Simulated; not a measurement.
# Charge state −1 of Sr_Zn in ZnS (F-43m)

Wanted: the geometry of Sr_Zn at charge −1 in ZnS (F-43m), and the states that it brings. We take a cell of 54 host atoms with 1 Zn taken out and 1 Sr put in.

Program: an electronic-structure code. Level of theory: plane-wave PAW DFT, r2SCAN; relaxation and single points of a defect supercell at fixed charge in a uniform background. Results are calculated unless marked as measured.

## (1) The structure

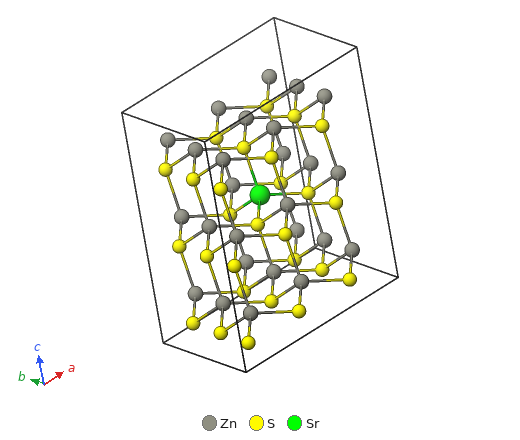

The starting structure, seen slightly off an axis (zinc grey, sulfur yellow, strontium green).

The cell holds 54 atoms: 26 Zn, 27 S and 1 Sr. Its edges and angles: a = 11.435 Å, b = 11.435 Å, c = 11.435 Å, α = 60.0°, β = 60.0°, γ = 60.0°. It derives from ZnS (space group F-43m). Nearest the centre at fractional (0.667, 0.333, 0.667): Sr47 at 0.00 Å, S22 at 2.33 Å, S40 at 2.33 Å, S24 at 2.33 Å, S28 at 2.33 Å, Zn43 at 3.81 Å, Zn35 at 3.81 Å, Zn11 at 3.81 Å. The cell carries charge −1.

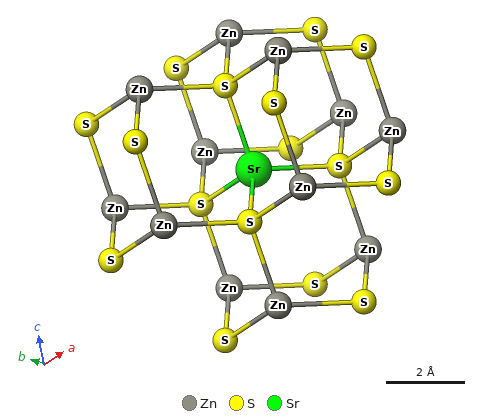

The atoms within 5 Å of the centre.

Known beforehand: the electronic dielectric constant, 6.09, and the static one, 9.21, computed on the host (DFPT, PBEsol, on the r2SCAN cell), and a cell off the functional's own equilibrium shifts the ionic part.

The cell's shortest repeat is 11.4 Å.

The total moment is held at 1 μB.

## (2) Relaxing the atoms, r2SCAN

Random displacements of about 0.05 Å break the site symmetry at the start, so that the relaxation can reach a distorted minimum if there is one. Forces are taken at one point at (¼, ¼, ¼). The cell holds 1 electron more than the neutral one, with a uniform background that keeps it neutral on the whole. The electron count is odd, so at least one spin is unpaired; this run locks the moment at 1 μB.

qm1_M1.relax/input.yaml reads:

```yaml
crystal:
  lattice:
    - [0.0, 8.08548368, 8.08548368]
    - [8.08548368, 0.0, 8.08548368]
    - [8.08548368, 8.08548368, 0.0]
  atoms:
    - { symbol: Zn, position: [0.0, 0.0, 0.0] }
    - { symbol: S, position: [0.25, 0.25, 0.25] }
    - { symbol: Zn, position: [0.0, 0.0, 0.33333333] }
    - { symbol: S, position: [0.25, 0.25, 0.58333333] }
    - { symbol: Zn, position: [0.0, 0.0, 0.66666667] }
    - { symbol: S, position: [0.25, 0.25, 0.91666667] }
    - { symbol: Zn, position: [0.0, 0.33333333, 0.0] }
    - { symbol: S, position: [0.25, 0.58333333, 0.25] }
    - { symbol: Zn, position: [0.0, 0.33333333, 0.33333333] }
    - { symbol: S, position: [0.25, 0.58333333, 0.58333333] }
    - { symbol: Zn, position: [0.0, 0.33333333, 0.66666667] }
    - { symbol: S, position: [0.25, 0.58333333, 0.91666667] }
    - { symbol: Zn, position: [0.0, 0.66666667, 0.0] }
    - { symbol: S, position: [0.25, 0.91666667, 0.25] }
    - { symbol: Zn, position: [0.0, 0.66666667, 0.33333333] }
    - { symbol: S, position: [0.25, 0.91666667, 0.58333333] }
    - { symbol: Zn, position: [0.0, 0.66666667, 0.66666667] }
    - { symbol: S, position: [0.25, 0.91666667, 0.91666667] }
    - { symbol: Zn, position: [0.33333333, 0.0, 0.0] }
    - { symbol: S, position: [0.58333333, 0.25, 0.25] }
    - { symbol: Zn, position: [0.33333333, 0.0, 0.33333333] }
    - { symbol: S, position: [0.58333333, 0.25, 0.58333333] }
    - { symbol: Zn, position: [0.33333333, 0.0, 0.66666667] }
    - { symbol: S, position: [0.58333333, 0.25, 0.91666667] }
    - { symbol: Zn, position: [0.33333333, 0.33333333, 0.0] }
    - { symbol: S, position: [0.58333333, 0.58333333, 0.25] }
    - { symbol: Zn, position: [0.33333333, 0.33333333, 0.33333333] }
    - { symbol: S, position: [0.58333333, 0.58333333, 0.58333333] }
    - { symbol: Zn, position: [0.33333333, 0.33333333, 0.66666667] }
    - { symbol: S, position: [0.58333333, 0.58333333, 0.91666667] }
    - { symbol: Zn, position: [0.33333333, 0.66666667, 0.0] }
    - { symbol: S, position: [0.58333333, 0.91666667, 0.25] }
    - { symbol: Zn, position: [0.33333333, 0.66666667, 0.33333333] }
    - { symbol: S, position: [0.58333333, 0.91666667, 0.58333333] }
    - { symbol: Zn, position: [0.33333333, 0.66666667, 0.66666667] }
    - { symbol: S, position: [0.58333333, 0.91666667, 0.91666667] }
    - { symbol: Zn, position: [0.66666667, 0.0, 0.0] }
    - { symbol: S, position: [0.91666667, 0.25, 0.25] }
    - { symbol: Zn, position: [0.66666667, 0.0, 0.33333333] }
    - { symbol: S, position: [0.91666667, 0.25, 0.58333333] }
    - { symbol: Zn, position: [0.66666667, 0.0, 0.66666667] }
    - { symbol: S, position: [0.91666667, 0.25, 0.91666667] }
    - { symbol: Zn, position: [0.66666667, 0.33333333, 0.0] }
    - { symbol: S, position: [0.91666667, 0.58333333, 0.25] }
    - { symbol: Zn, position: [0.66666667, 0.33333333, 0.33333333] }
    - { symbol: S, position: [0.91666667, 0.58333333, 0.58333333] }
    - { symbol: Sr, position: [0.66666667, 0.33333333, 0.66666667] }
    - { symbol: S, position: [0.91666667, 0.58333333, 0.91666667] }
    - { symbol: Zn, position: [0.66666667, 0.66666667, 0.0] }
    - { symbol: S, position: [0.91666667, 0.91666667, 0.25] }
    - { symbol: Zn, position: [0.66666667, 0.66666667, 0.33333333] }
    - { symbol: S, position: [0.91666667, 0.91666667, 0.58333333] }
    - { symbol: Zn, position: [0.66666667, 0.66666667, 0.66666667] }
    - { symbol: S, position: [0.91666667, 0.91666667, 0.91666667] }
  host:
    repeats: [3, 3, 3]
    atoms:
      - { symbol: Zn, position: [0.0, 0.0, 0.0] }
      - { symbol: S, position: [0.75, 0.75, 0.75] }
total_charge: -1
basis:
  ecutwfc: 500
  xc_grid: 2
hamiltonian:
  xc: r2scan
  pseudopotentials: { kind: paw, paw: { folder: soft_1 } }
kpoints:
  mp_grid: { grid: [1, 1, 1], shift: [0.25, 0.25, 0.25] }
magnetization:
  spin_polarized: true
  initial_magnetization: 1
  spin_locking: { lock_magnetization: hard }
scf:
  occupations: { method: fixed }
  max_iter: 80
output:
  forces: true
  charged_corrections:
    epsilon: 6.09
    static_epsilon: 9.21
    defect_position: [0.666667, 0.333333, 0.666667]
relax:
  f_tol: 0.02
  max_steps: 80
  random_displacement: { amplitude: 0.05, seed: 5118 }
checkpoint:
  write: "../qm1_M1.relax.run"
  compress: false
  write_wavefunctions: true
  write_every: 100000
```

Run with:

```console
$ dft run input.yaml --threads 4 --pin off --max-ram 15073MiB --backend cpu --events-out ev --progress --plain --runs-dir out
```

Numbers of over 12 decimals in the logs are rounded to 6 here.

Output:

```text
[... repeated set-up lines and file paths are left out, and long positions are rounded to six places ...]
Warning: This run holds its total moment fixed (magnetization.spin_locking.lock_magnetization: hard) and mixes its density by anderson or broyden (scf.mixing.algorithm, typed or taken by auto). [...]
Engine: dft, aarch64-unknown-linux-gnu
Pseudopotentials: kind: paw
Pseudopotential: Zn, paw, valence charge 12, recommended cutoff 500 eV (meta_gga), soft_1/Zn.paw
Pseudopotential: S, paw, valence charge 6, recommended cutoff 500 eV (meta_gga), soft_1/S.paw
Pseudopotential: Sr, paw, valence charge 10, recommended cutoff 500 eV (meta_gga), soft_1/Sr.paw
Functional definition: r2SCAN
  parameter k0 = 0.174
  parameter k1 = 0.065
  parameter a1 = 4.9479
  exchange = r2scan_x(k0 = k0, k1 = k1, a1 = a1)
  correlation = r2scan_c
Crystal: 54 atoms, lattice volume = 1057.178 Å³
Basis set: ecut = 500 eV, 26813 PW (Γ), exchange–correlation on 180×180×180 points (8 copies of the dense FFT grid, shifted against one another)
Bands: 297, of which v1, the nominal top of the filled ones, is band 243 counted from 1 (242 counted from 0)
Symmetry: 1 space group operations
k-points: 1
Non-local potential: Zn, projectors of the file, l = 0: 2, l = 1: 2, l = 2: 3, l = 3: 1
Non-local potential: S, projectors of the file, l = 0: 2, l = 1: 2, l = 2: 1
Non-local potential: Sr, projectors of the file, l = 0: 3, l = 1: 2, l = 2: 2
PAW form: soft (Blöchl's): semilocal exchange-correlation on the pseudo side does not see the compensation charge
PAW frozen core: Zn, regenerated for the run's functional (the file was generated under x = pbe(κ = 0.804, μ = 0.219515), c = pbe(β = 0.066725))
PAW frozen core: S, regenerated for the run's functional (the file was generated under x = pbe(κ = 0.804, μ = 0.219515), c = pbe(β = 0.066725))
PAW frozen core: Sr, regenerated for the run's functional (the file was generated under x = pbe(κ = 0.804, μ = 0.219515), c = pbe(β = 0.066725))
PAW one-centre angular grid: Zn, 590 points (default); XC on 160 Gauss nodes
PAW one-centre angular grid: S, 302 points (default); XC on 160 Gauss nodes
PAW one-centre angular grid: Sr, 302 points (default); XC on 160 Gauss nodes
Initial density: superposition of atomic densities (chi_scale 0.1, normalization cell, long waves kept (reshape's long-wave potential 0.11 eV rms))
Starting moments: Σ|m| = 1 μB on 54 of 54 sites
Initial wavefunctions: pseudopotential atomic-orbital guess
Functional: x = r2scan, c = r2scan; τ floored in thin density (d = 2e-4 eV/Å³)
SCF iter   1: F=—  HF=-114523.733253 eV  |F-HF|=—  |Δ(HF+E_count)|=         —  Δρ=2.45e-2 (↑2.40e-2 ↓2.45e-2)  dr2=3.86e1  dr2_τ=2.93e-1  dr2_m=7.36e-2  M=1.000 μB ∫|m|=1.032 μB  β_m=1.20  ethr=3.10e-3  ⟨swp⟩=7.0  Hψ=2242  notcnv=0  defer=104
preconditioner: auto → Resta (q_TF=auto, 2.396 Å⁻¹)  ε∞=5.6  [insulator: Δε(μ)=0.028 eV  Ē_g=11.712 eV  n_scr=258 (ndim 8)  ℏωp=25.1 eV  f_vac=0.000  ε∞_Penn≈5.6]
spin=Collinear: Resta preconditioning applied to the charge; magnetization (m = ρ↑ − ρ↓) channel mixes plain (no charge-response kernel on spin).
SCF iter   2: F=—  HF=-114519.678925 eV  |F-HF|=—  |Δ(HF+E_count)|=    4.05e0  Δρ=1.56e-2 (↑1.49e-2 ↓1.56e-2)  dr2=1.54e1  dr2_τ=2.34e-2  dr2_m=2.00e-2  M=1.000 μB ∫|m|=1.089 μB  β_m=1.20  ethr=3.10e-3  ⟨swp⟩=4.0  Hψ=1158  notcnv=0  defer=102  κ⁻¹=1.0e0(r=1)
SCF iter   3: F=—  HF=-114518.171944 eV  |F-HF|=—  |Δ(HF+E_count)|=    1.51e0  Δρ=5.81e-3 (↑5.81e-3 ↓5.50e-3)  dr2=1.34e0  dr2_τ=5.05e-3  dr2_m=2.59e-2  M=1.000 μB ∫|m|=1.158 μB  β_m=1.20  ethr=3.10e-3  ⟨swp⟩=4.0  Hψ=1666  notcnv=0  defer=104  κ⁻¹=4.7e-2(r=2)
SCF iter   4: F=—  HF=-114518.191740 eV  |F-HF|=—  |Δ(HF+E_count)|=   1.98e-2  Δρ=3.37e-3 (↑3.37e-3 ↓3.36e-3)  dr2=4.87e-1  dr2_τ=1.54e-3  dr2_m=1.69e-3  M=1.000 μB ∫|m|=1.096 μB  β_m=1.20  ethr=2.76e-4  ⟨swp⟩=4.0  Hψ=993  notcnv=0  defer=105  κ⁻¹=9.0e-3(r=3)
SCF iter   5: F=—  HF=-114518.203103 eV  |F-HF|=—  |Δ(HF+E_count)|=   1.14e-2  Δρ=1.65e-3 (↑1.62e-3 ↓1.65e-3)  dr2=1.22e-1  dr2_τ=7.27e-4  dr2_m=1.87e-3  M=1.000 μB ∫|m|=1.078 μB  β_m=1.20  ethr=1.00e-4  ⟨swp⟩=2.0  Hψ=1145  notcnv=0  defer=105  κ⁻¹=3.3e-3(r=4)
SCF iter   6: F=—  HF=-114518.217319 eV  |F-HF|=—  |Δ(HF+E_count)|=   1.42e-2  Δρ=6.43e-4 (↑6.38e-4 ↓6.43e-4)  dr2=1.35e-2  dr2_τ=8.71e-5  dr2_m=3.83e-4  M=1.000 μB ∫|m|=1.078 μB  β_m=1.20  ethr=2.52e-5  ⟨swp⟩=3.0  Hψ=990  notcnv=0  defer=105  κ⁻¹=9.3e-4(r=5)
SCF iter   7: F=—  HF=-114518.219439 eV  |F-HF|=—  |Δ(HF+E_count)|=   2.12e-3  Δρ=4.91e-4 (↑4.91e-4 ↓4.90e-4)  dr2=7.15e-3  dr2_τ=3.47e-5  dr2_m=8.05e-6  M=1.000 μB ∫|m|=1.079 μB  β_m=1.20  ethr=2.79e-6  ⟨swp⟩=2.0  Hψ=501  notcnv=0  defer=105  κ⁻¹=7.1e-5(r=6)
SCF iter   8: F=—  HF=-114518.221889 eV  |F-HF|=—  |Δ(HF+E_count)|=   2.45e-3  Δρ=1.91e-4 (↑1.85e-4 ↓1.91e-4)  dr2=1.11e-3  dr2_τ=9.71e-6  dr2_m=1.18e-5  M=1.000 μB ∫|m|=1.079 μB  β_m=1.20  ethr=1.47e-6  ⟨swp⟩=3.0  Hψ=1083  notcnv=0  defer=105  κ⁻¹=2.8e-5(r=7)
SCF iter   9: F=—  HF=-114518.222312 eV  |F-HF|=—  |Δ(HF+E_count)|=   4.23e-4  Δρ=7.62e-5 (↑7.38e-5 ↓7.62e-5)  dr2=1.95e-4  dr2_τ=1.12e-6  dr2_m=1.10e-6  M=1.000 μB ∫|m|=1.078 μB  β_m=1.20  ethr=2.29e-7  ⟨swp⟩=2.0  Hψ=981  notcnv=0  defer=105  κ⁻¹=4.8e-6(r=8)
SCF iter  10: F=—  HF=-114518.222383 eV  |F-HF|=—  |Δ(HF+E_count)|=   7.09e-5  Δρ=4.77e-5 (↑4.77e-5 ↓4.77e-5)  dr2=7.79e-5  dr2_τ=4.96e-7  dr2_m=5.00e-7  M=1.000 μB ∫|m|=1.078 μB  β_m=1.20  ethr=4.02e-8  ⟨swp⟩=2.0  Hψ=786  notcnv=0  defer=105  κ⁻¹=2.1e-6(r=8)
SCF iter  11: F=—  HF=-114518.222415 eV  |F-HF|=—  |Δ(HF+E_count)|=   3.23e-5  Δρ=1.62e-5 (↑1.62e-5 ↓1.42e-5)  dr2=7.59e-6  dr2_τ=6.70e-8  dr2_m=1.62e-7  M=1.000 μB ∫|m|=1.078 μB  β_m=1.20  ethr=2.06e-9  ⟨swp⟩=3.0  Hψ=2509  notcnv=0  κ⁻¹=4.0e-6(r=8)
SCF iter  12: F=-114518.222413 eV  HF=-114518.222414 eV  |F-HF|=5.01e-7  |Δ(HF+E_count)|=   1.59e-6  Δρ=9.46e-6 (↑9.20e-6 ↓9.46e-6)  dr2=3.01e-6  dr2_τ=2.49e-8  dr2_m=2.76e-8  M=1.000 μB ∫|m|=1.078 μB  ethr=1.56e-9  ⟨swp⟩=3.0  Hψ=1571  notcnv=0
SCF 1 converged in 12 iterations: F = -114518.222413 eV  dr2 = 3.01e-6
  greatest PAW one-centre occupation: 0.990 electrons in one spin orbital (limit 2), on the Sr atom at site 46 (counted from 0), in its partial waves of l = 0
relax step   1: F+E_penalty+E_count = -114518.22241334 eV  Δ(F+E_penalty+E_count) = +0.000e0 eV  max|allowed force component| = 4.100e0 eV/Å  Δτ_max = 0.0000 Å  (12 SCF iters, dr2 threshold 1.00e-5 eV, accepted)
[... the SCF cycles and remarks between the steps are left out from here to the last step ...]
[...]
SCF iter   4: F=—  HF=-114522.183161 eV  |F-HF|=—  |Δ(HF+E_count)|=   2.61e-5  Δρ=4.06e-5 (↑4.06e-5 ↓4.05e-5)  dr2=7.00e-5  dr2_τ=5.37e-7  dr2_m=8.72e-8  M=1.000 μB ∫|m|=1.076 μB  β_m=1.20  ethr=1.59e-7  ⟨swp⟩=3.0  Hψ=993  notcnv=0  defer=103  κ⁻¹=6.8e-4(r=3)
SCF iter   5: F=—  HF=-114522.183825 eV  |F-HF|=—  |Δ(HF+E_count)|=   6.64e-4  Δρ=1.86e-5 (↑1.86e-5 ↓1.81e-5)  dr2=1.77e-5  dr2_τ=1.16e-7  dr2_m=1.59e-7  M=1.000 μB ∫|m|=1.076 μB  β_m=1.20  ethr=1.44e-8  ⟨swp⟩=2.0  Hψ=983  notcnv=0  defer=94  κ⁻¹=4.2e-4(r=4)
SCF iter   6: F=—  HF=-114522.183826 eV  |F-HF|=—  |Δ(HF+E_count)|=   9.85e-7  Δρ=8.95e-6 (↑8.37e-6 ↓8.95e-6)  dr2=2.10e-6  dr2_τ=2.55e-8  dr2_m=2.53e-8  M=1.000 μB ∫|m|=1.076 μB  β_m=1.20  ethr=3.65e-9  ⟨swp⟩=2.0  Hψ=987  notcnv=0  defer=94  κ⁻¹=1.0e-4(r=5)
SCF iter   7: F=—  HF=-114522.183826 eV  |F-HF|=—  |Δ(HF+E_count)|=   4.44e-7  Δρ=6.10e-6 (↑6.10e-6 ↓5.85e-6)  dr2=1.00e-6  dr2_τ=1.18e-8  dr2_m=5.43e-9  M=1.000 μB ∫|m|=1.076 μB  β_m=1.20  ethr=4.33e-10  ⟨swp⟩=2.0  Hψ=981  notcnv=0  defer=94  κ⁻¹=2.7e-5(r=6)
SCF iter   8: F=—  HF=-114522.183826 eV  |F-HF|=—  |Δ(HF+E_count)|=   4.60e-7  Δρ=1.60e-6 (↑1.60e-6 ↓1.50e-6)  dr2=1.03e-7  dr2_τ=7.84e-10  dr2_m=2.13e-9  M=1.000 μB ∫|m|=1.076 μB  β_m=1.20  ethr=2.06e-10  ⟨swp⟩=2.0  Hψ=987  notcnv=0  defer=94  κ⁻¹=3.1e-6(r=7)
SCF iter   9: F=-114522.183827 eV  HF=-114522.183827 eV  |F-HF|=2.94e-9  |Δ(HF+E_count)|=   4.02e-8  Δρ=1.00e-6 (↑9.55e-7 ↓1.00e-6)  dr2=4.71e-8  dr2_τ=2.58e-10  dr2_m=1.40e-10  M=1.000 μB ∫|m|=1.076 μB  ethr=2.06e-11  ⟨swp⟩=4.0  Hψ=1653  notcnv=0
SCF 8 converged in 9 iterations: F = -114522.183827 eV  dr2 = 4.71e-8
relax step   8: F+E_penalty+E_count = -114522.18382654 eV  Δ(F+E_penalty+E_count) = -1.642e-4 eV  max|allowed force component| = 1.163e-2 eV/Å  Δτ_max = 0.0285 Å  (9 SCF iters, accepted)
NSCF: frozen V_eff on 1 k-points
the band table was solved once a step of the walk had ended and its energy, with any forces and stress, was formed, with the checks that follow a solve (2649 applications of the Hamiltonian). They found nothing against the state; [...]
iter 1 solved again at ethr=9.74e-12 eV; its pass at ethr=3.10e-3 eV (dr2=4.72e-8 eV) is discarded
SCF iter   1: F=—  HF=-114522.183827 eV  |F-HF|=—  |Δ(HF+E_count)|=         —  Δρ=1.00e-6 (↑9.55e-7 ↓1.00e-6)  dr2=4.72e-8  dr2_τ=2.58e-10  dr2_m=1.41e-10  M=1.000 μB ∫|m|=1.076 μB  β_m=1.20  ethr=9.74e-12  ⟨swp⟩=1.0  Hψ=1652  notcnv=0
SCF iter   2: F=-114522.183827 eV  HF=-114522.183827 eV  |F-HF|=5.30e-9  |Δ(HF+E_count)|=   2.26e-9  Δρ=7.53e-7 (↑7.53e-7 ↓7.44e-7)  dr2=2.90e-8  dr2_τ=1.38e-10  dr2_m=8.02e-12  M=1.000 μB ∫|m|=1.076 μB  ethr=9.74e-12  ⟨swp⟩=2.5  Hψ=1088  notcnv=0
SCF 9 converged in 2 iterations: F = -114522.183827 eV  dr2 = 2.90e-8
NSCF: frozen V_eff on 1 k-points
the band table was solved once a step of the walk had ended and its energy, with any forces and stress, was formed, with the checks that follow a solve (1828 applications of the Hamiltonian). They found nothing against the state; [...]
SCF converged after 2 iterations
Stability not checked: this state was not tested for a lower state beside it, because the mixer in use, unlike msr1, does not test its closes by its own steps (another_mixer; see scf.mixing.algorithm and scf.lower_state_search)
Magnetization: 1.0000 μB (243.0000 up, 242.0000 down)
Absolute magnetization: 1.0908 μB (∫|ρ↑−ρ↓|, with the PAW one-centre terms)
Spin contamination: 0.0003 ħ² per cell (⟨S²⟩ above its minimum at these occupations)
Per-site moments (μB) at R_I (Å): [(0.00921164, 0.961200), (0.00834857, 0.946668), (0.0081469, 0.960307), [... 51 left out ...]
Free energy (F): -114522.183827 eV
Harris-Foulkes:  -114522.183827 eV  (|F-HF|=5.30e-9)
Internal energy: -114522.183827 eV  (E = F + TS)
E sigma→0 (E₀):  -114522.183827 eV
Fermi energy:    8.880345 (↑ 8.880345, ↓ 5.770110) eV
--- Per-component energies (eV) ---
  E_band       = -56.548557
  E_kinetic    = 6931.638941
  E_local      = -60025.757783  (includes V_loc(G=0)·N_el)
  E_nonlocal   = 22652.372020
  E_hartree    = 22898.416585
  E_xc         = -4271.912266
  E_vxc        = -3940.637830  (∫ρ·V_xc dr)
  E_paw        = -69198.209035  (= ΣΔE_a)
  E_vpaw       = -11663.002305  (= ΣTr[D̂ρ^β])
  E_aug_tail   = 0.001821  (compensation charges beyond the density's cutoff)
  E_vtau       = 192.005339  (kinetic-family band-sum trace: ∫τ·v_τ [+ j·A + Jᵃ·Aᵃ] dr)
  E_ewald      = -33500.876333
  E_core_change = -7.857776  (= ΣΔE_core)
  E_smearing   = -0.000000  (= −TS)
  E_closure    = 0.000000  (closes the sum)
  E_deformation_potential = -12.203729  (in the stress; not in F)
  Σ components = -114522.183827   (vs F -114522.183827, Δ=0.00e0)
--- Forces (eV/Å), atoms counted from 1 ---
  atom   1  Zn     0.00353501     0.00337347     0.00228630
  atom   2  S      0.00250788     0.00422100     0.00625869
  [... 8 atoms left out ...]
  atom  11  Zn     0.00133771     0.00386452     0.00089301
  [... 10 atoms left out ...]
  atom  22  S     -0.00432026     0.00397744    -0.00405236
  [... 1 atom left out ...]
  atom  24  S      0.00093374    -0.00662957    -0.00263861
  atom  25  Zn     0.00169657     0.00276609    -0.00253233
  [... 2 atoms left out ...]
  atom  28  S     -0.00830651     0.00174404    -0.00354983
  [... 6 atoms left out ...]
  atom  35  Zn     0.00324220     0.00064465     0.00065699
  [... 4 atoms left out ...]
  atom  40  S     -0.00477779    -0.01162501    -0.00037556
  [... 2 atoms left out ...]
  atom  43  Zn     0.00204601     0.00337974    -0.00301344
  [... 3 atoms left out ...]
  atom  47  Sr     0.00844483     0.00320605     0.00999800
  [... 5 atoms left out ...]
  atom  53  Zn     0.00235758     0.00166822     0.00086743
  [... 1 atom left out ...]
  max |Σ_I F_I| component: 1.61e-3 eV/Å
--- Charged-cell corrections in eV (Makov–Payne, q = -1.000 e, ε = 9.210) ---
  F (periodic)     = -114522.183827  (uncorrected; the corrections below are reported, never added to it)
  E_corr1          = +0.221642  (monopole, q²α_M/2εL)
  F Makov-Payne    = -114521.962184  (F + E_corr1; no measured alignment; for a localised charge, not one spread in a band: unchecked)
  no potential alignment in this run, which stands beside a crystal: run the host's input off dft write-host-input, and read the two finished runs by dft place-levels (neither reads a slab, a wire or a sheet, whose cell leaves a vacuum)
--- Band table (eV) ---
  k-point 0 ↑: bands = ["-28.7393", "-10.4491", "-10.4484", "-10.4238", [... 289 left out ...] "12.9930", "13.0117", "13.0124", "13.1435"]
  k-point 0 ↓: bands = ["-28.7387", "-10.4475", "-10.4468", "-10.4220", [... 289 left out ...] "13.0248", "13.0441", "13.0447", "13.1752"]
--- Relaxed structure (8 steps of the walk, 8 accepted, 0 SCFs on fresh bases) ---
  F+E_penalty+E_count = -114522.18382654 eV   max|allowed force component| = 1.163e-2 eV/Å
  atoms:
    - { symbol: Zn, position: [-0.000789, -0.000931, -0.001030] }
    - { symbol: S, position: [0.250049, 0.250301, 0.249819] }
    [... 8 atoms left out ...]
    - { symbol: Zn, position: [0.009686, 0.332464, 0.665003] }
    [... 10 atoms left out ...]
    - { symbol: S, position: [0.577886, 0.245098, 0.577733] }
    [... 1 atom left out ...]
    - { symbol: S, position: [0.566916, 0.233914, 0.963129] }
    - { symbol: Zn, position: [0.325311, 0.333303, 0.004070] }
    [... 2 atoms left out ...]
    - { symbol: S, position: [0.566880, 0.630385, 0.566639] }
    [... 6 atoms left out ...]
    - { symbol: Zn, position: [0.325283, 0.671442, 0.665973] }
    [... 4 atoms left out ...]
    - { symbol: S, position: [0.963473, 0.233876, 0.566710] }
    [... 2 atoms left out ...]
    - { symbol: Zn, position: [0.665294, 0.332436, 0.009379] }
    [... 3 atoms left out ...]
    - { symbol: Sr, position: [0.676224, 0.343075, 0.675900] }
    [... 5 atoms left out ...]
    - { symbol: Zn, position: [0.665299, 0.676670, 0.665053] }
    [... 1 atom left out ...]
```

Run time: 9.9 min. Hardware: 4 threads of Arm Neoverse V1, shared host; peak memory 4.9 GiB.

(Continued in part 2 of 2.)

[Logs are printed without paths, hosts, clocks, repeated set-up lines and the standing remarks that a program may print on its own settings, such as how far it seeks lower states.]

[Hosts, paths, dates, database ids (printed as entryN), source tags and the programs' standing remarks are cut or masked in the printed files.]

[A defect's name tells the site on which it was built; relaxed atoms can leave that site.]

[For some hosts the program warned that the k-mesh of the response run may be too coarse for force constants and the static dielectric constant; such warnings are not shown here.]
